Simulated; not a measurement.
# How Tc reflects light

Tc, hexagonal, space group P6₃/mmc (No. 194); a = 2.740 Å and c = 4.398 Å. The program computed the response with PBEsol, from independent transitions between the bands, on a mesh of 18 × 18 × 9 k-points. The carriers enter as a Drude term with a damping of 0.05 eV, which is set by hand. The field points across the optic axis.

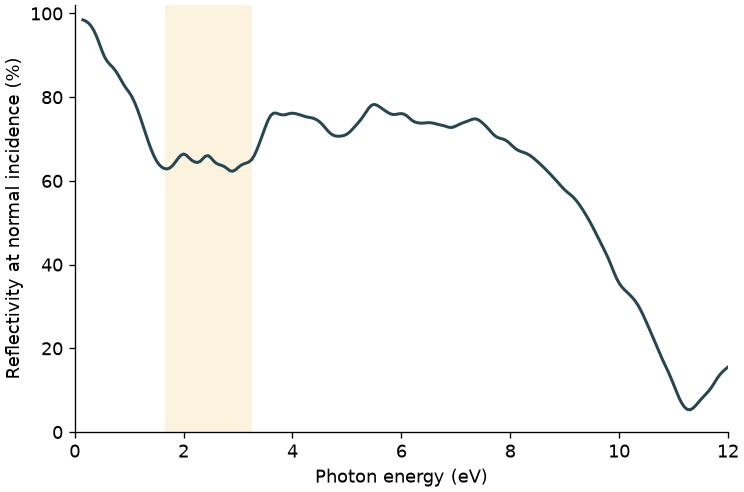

At 0.5 eV the metal reflects 91 % of the light. Within the visible range (shaded) the value runs between 62 and 66 %. Reflectivity falls under one half at 9.5 eV. The carriers alone would have a plasma energy of 7.5 eV; transitions between bands shape the curve as well.

Local fields are left out.

Cost of the run (SCF and optical response, PBEsol, Tc, 2 atoms, k-mesh 13×13×7, cutoff 500 eV, dense mesh 18×18×9): 3.9 min of wall time on 4 threads of AMD EPYC (Zen 3), shared host.
